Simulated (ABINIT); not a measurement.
# Band structure of CaC₂

CaC₂, orthorhombic, space group Immm (No. 71), with a = 3.790 Å, b = 4.887 Å and c = 5.360 Å. These bands were computed with PBEsol in ABINIT (a plane-wave cutoff of 1007 eV). Dots are the computed points. Zero is the top of the valence band.

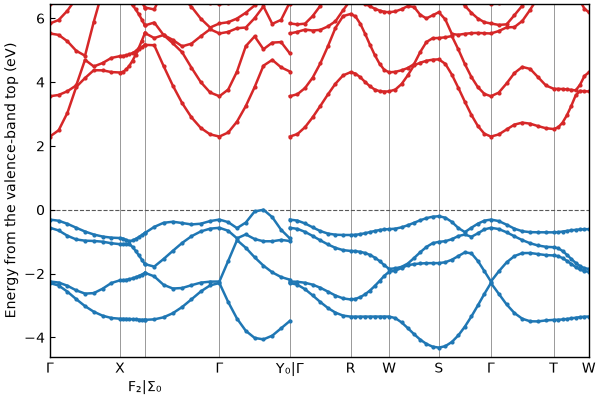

**Where on the path does the valence band peak?** Between Y₀ and Γ (about 38 % of the way from Y₀).

**Where does the lowest empty state lie?** At Γ.

**Is the gap on this path direct, and how large is it?** Indirect, 2.29 eV; the smallest vertical gap is 2.60 eV.

Gaps from PBEsol tend to fall short of measured ones, often by a third or more. The structure is taken as given: this run doesn't tell whether it is the form that the compound takes at room conditions.

Measured cost of this study's runs, whether or not they are used above (ABINIT, PBEsol, CaC2, 3 atoms, cutoff 37 Ha), all on 4 MPI ranks of Arm Neoverse V1, shared host:

| run | k-mesh | wall time |
| --- | --- | --- |
| SCF | 6×6×6 | 29 s |
| bands | – | 38 s |

Each time is that of one step. Some steps read the files of earlier runs, which need not all be listed here.
